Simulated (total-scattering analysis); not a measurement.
# Liquid Au: structure factor

The sample is liquid Au at 1620 K, 300 atoms in a periodic box. The method: classical molecular dynamics, EAM universal-3 functions (Foiles, Baskes and Daw, Phys. Rev. B 33, 7983 (1986)). The density is 17.06 g/cm³. All curves are averages over 8.4 ps. How it was made: 300 atoms placed at random at 17.3 g/cm³, melted at 1800 K for 8 ps, cooled at 200 K/ps.

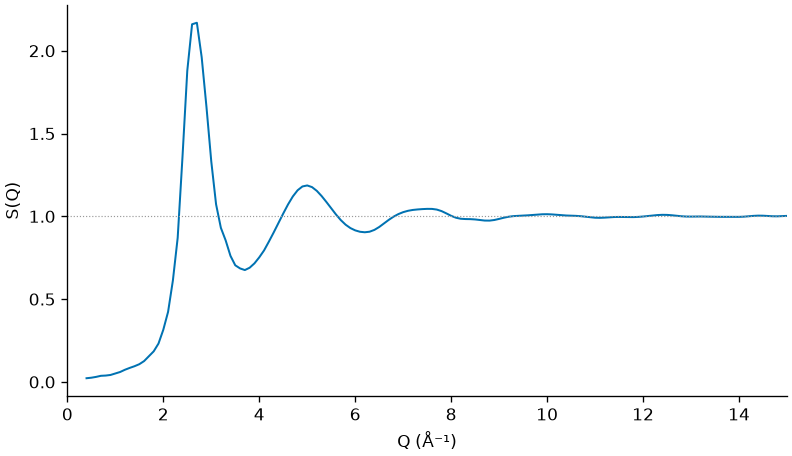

The highest peak, about 2.2, stands at 2.65 Å⁻¹. With a single element every pair has the same weight, so X-rays and neutrons give the same S(Q). The nearest neighbours lie 2.73 Å apart. Another peak follows at 5.0 Å⁻¹. Beyond 6 Å⁻¹ the maxima of the curve follow one another every 2.45 Å⁻¹ or so. Such a ripple comes from one sharp distance of about 2π/2.45 = 2.6 Å: the nearest Au–Au pairs, 2.73 Å apart.

Unless a measurement is named, the values are calculated.

Cost of the run (LAMMPS, dynamics of 12063 steps in all, Au, 300 atoms): 3.9 s of wall time on 1 thread of Arm Neoverse V1, shared host.
